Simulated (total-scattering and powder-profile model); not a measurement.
# G(r) of BaEuFe₂O₅ with X-rays and with neutrons

BaEuFe₂O₅ in the tetragonal space group P4/mmm, with a = 3.986 Å and c = 7.740 Å (computed by DFT). Both functions were computed from this structure, cut at Q = 30 Å⁻¹.

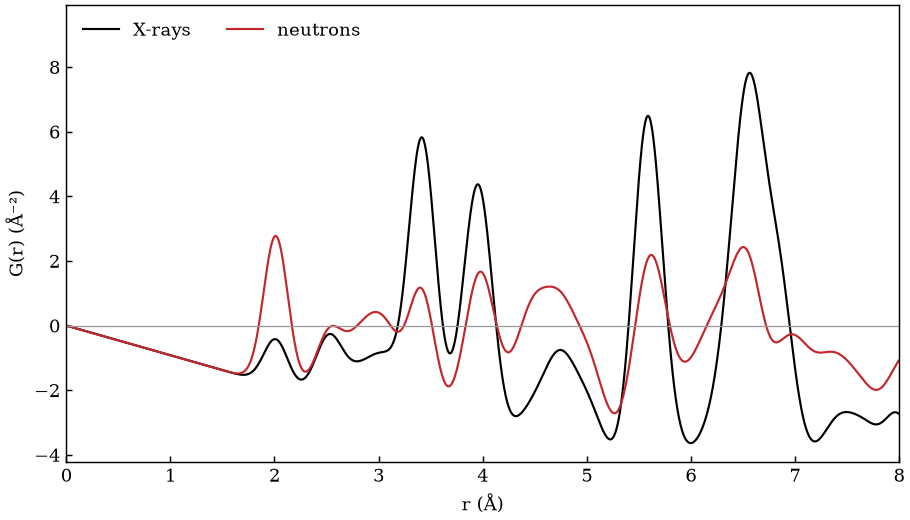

Every pair of atoms contributes at the same distance to both curves, but not with the same weight, since it counts by the product of what both atoms scatter. Eu–Eu pairs, nearest at 3.99 Å, have a weight of 7.22 with X-rays and 1.16 with neutrons (1 would be a pair of average scatterers). X-rays weigh atoms by their electrons (Eu 63, Ba 56, Fe 26 and O 8), neutrons by nuclear scattering lengths (Eu 7.2 fm, Ba 5.1 fm, Fe 9.4 fm and O 5.8 fm). The run says nothing on whether this crystal structure is the stable one.
